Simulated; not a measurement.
Single-point calculation, with input and output: C2H2OS

- system: C2H2OS
- method: RKS wB97M-V/def2-TZVPP

The geometry comes from this level: PBE0-D4/def2-TZVP.

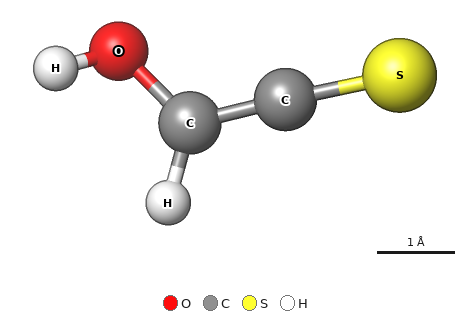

Fig. 1: The structure as given in the input (ball-and-stick view, seen on its broad side).

The input
```yaml
crystal:
  periodic: [false, false, false]
  atoms:
    - {symbol: O, position_ang: [1.706795, 0.453375, 0.404218]}
    - {symbol: C, position_ang: [0.816116, -0.410844, -0.174880]}
    - {symbol: C, position_ang: [-0.476578, -0.337288, 0.041195]}
    - {symbol: S, position_ang: [-2.005770, -0.308302, 0.305619]}
    - {symbol: H, position_ang: [2.393907, 0.658859, -0.235750]}
    - {symbol: H, position_ang: [1.195429, -1.233929, -0.775755]}
basis:
  gaussian: {orbitals: def2-TZVPP}
hamiltonian: {xc: {name: wB97M-V}}
```

Command:
```bash
dft run in.yaml --threads 2 --pin off --events-out ev --progress --plain --max-ram 4352MiB
```

What the program printed
```
Functional definition: wB97M-V
  name "wB97M-V"
  cite "Mardirossian & Head-Gordon, J. Chem. Phys. 144, 214110 (2016) doi:10.1063/1.4952647"
  cite "Becke, J. Chem. Phys. 107, 8554 (1997) doi:10.1063/1.475007"
  cite "Vydrov & Van Voorhis, J. Chem. Phys. 133, 244103 (2010) doi:10.1063/1.3521275"
  # Of w^i u^j: cxij and so on, Table III.
  parameter omega = 0.3/bohr
  parameter cx = 0.15
  parameter cx01 = 1.007
  parameter cx10 = 0.259
  parameter css00 = 0.443
  parameter css04 = -1.437
  parameter css10 = -4.535
  parameter css20 = -3.390
  parameter css43 = 4.278
  parameter cos00 = 1.000
  parameter cos10 = 1.358
  parameter cos20 = 2.924
  parameter cos21 = -8.812
  parameter cos60 = -1.390
  parameter cos61 = 9.142
  parameter b = 6.0
  parameter c = 0.01
  gx(w, u) = 1 - cx + cx01*u + cx10*w
  gss(w, u) = css00 + css04*u^4 + css10*w + css20*w^2 + css43*w^4*u^3
  gos(w, u) = cos00 + cos10*w + (cos20 + cos21*u)*w^2 + (cos60 + cos61*u)*w^6
  exchange = spin_sum(e_x_unif_sr(omega)*gx(b97_w, b97_u_x)) + cx*exact_x_sr(omega) + exact_x_lr(omega)
  correlation = spin_sum(e_c_pw_mod_same_spin*gss(b97_w, b97_u_same))
      + integral(e_c_pw_mod_opposite_spin*gos(b97_w_opposite, b97_u_opposite)) + vv10(b, c)
920 factors; their error is unknown
191 factors; integrals over basis functions are off by at most 1.6e-5 eV
mean field evaluation 1: about -14983.5239 eV, gradient 4.2e1 eV
mean field evaluation 2: about -14983.2403 eV, gradient 4.5e1 eV
mean field evaluation 4: about -14987.0011 eV, gradient 1.0e0 eV
mean field evaluation 8: about -14987.0079 eV, gradient 8.5e-2 eV
mean field evaluation 16: about -14987.0117 eV, gradient 9.8e-4 eV
mean field -14987.01174995 eV, -550.7625232493 hartree, gradient 1.7e-5 eV, S^2 0.000000; 0 other end points of the search recorded, 0 dependent functions left out
reference -14987.01178721 eV, -550.7625246186 hartree; 19, 19 occupied and 144, 144 virtual orbitals, 920 factors
Total energy: -14987.01178721 eV, -550.7625246186 hartree
```

Results in brief

- outcome: converged
- total energy: −14987.0118 eV
- SCF solution under orbital rotations: stable
- hardware: 2 threads of Arm Neoverse V1, 23 GiB of memory available, shared host
- wall time: 7 s (CPU time 13 s)
- peak memory: 0.36 GiB
